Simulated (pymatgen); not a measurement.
# Two forms of FeH₂O₂ told apart by their powder lines

FeH₂O₂ is shown here in two structures: trigonal P3̄m1 with a = 3.243 Å and c = 4.486 Å, and monoclinic C2 with a = 5.739 Å, b = 3.302 Å, c = 4.648 Å and β = 95.3°; both cells were computed by DFT. Both X-ray powder patterns were calculated from the crystal structure from 10° to 80° for Fe Kα radiation (1.9373 Å) (kinematic theory, neutral, spherical atoms, the atoms at rest). Lines under 0.5 % of the strongest are left out.

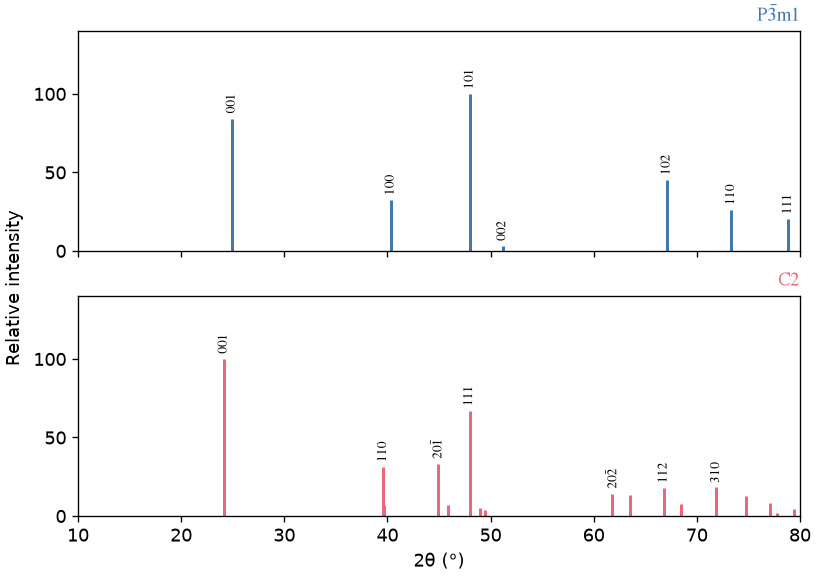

A line at 24.94° (84 %) points to P3̄m1: C2 has none within 0.6° of it. A line at 24.16° (100 %) points to C2: P3̄m1 has none within 0.6° of it. The P3̄m1 form takes 8.2 Å³ an atom, the C2 form 8.8 Å³. The simulation doesn't tell which of the two is stable.

Measured cost of the runs behind these results (pymatgen, X-ray powder pattern, FeH2O2): 2 runs, 1.3 s each, on 1 thread of Arm Neoverse V2, shared host.
